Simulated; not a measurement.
# Which axis? Three views of HfSeS

HfSeS in the trigonal space group P3m1, a = 3.626 Å and c = 5.873 Å. This is the relaxed structure, by PBEsol with D4 dispersion.

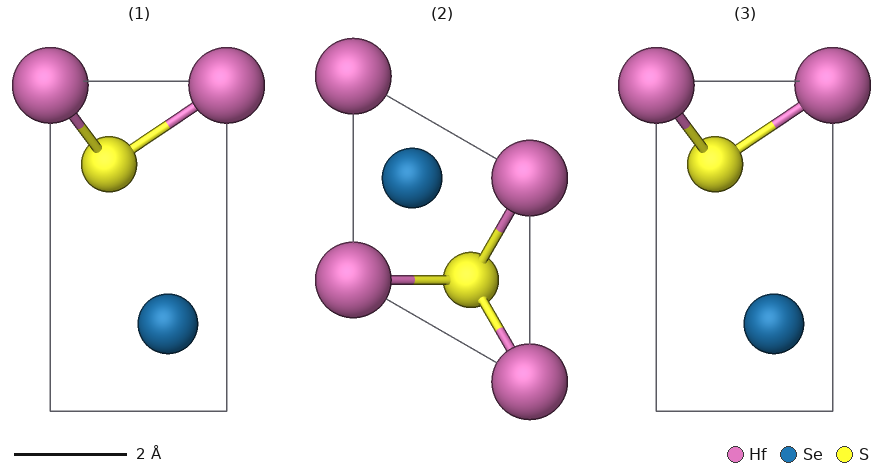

**Which panel looks down c?** Panel (2). Down c the outline of a hexagonal cell is a rhombus with angles of 60° and 120°, 3.63 Å on a side. The other two show rectangles of 3.14 by 5.87 Å, since a and b make an angle of 120° and so one of them is seen foreshortened.

Atoms that lie behind one another merge in such a view: the 6 balls drawn show at 4 places down a, 4 places down b and 6 places down c.

Whether HfSeS takes this structure at room conditions isn't tested here.

Run time: 33 s on 2 threads of Intel Xeon Platinum 8488C (Sapphire Rapids), shared host (cell relaxation, PBEsol+D4, HfSeS, 3 atoms, k-mesh 9×9×6, cutoff 420 eV).
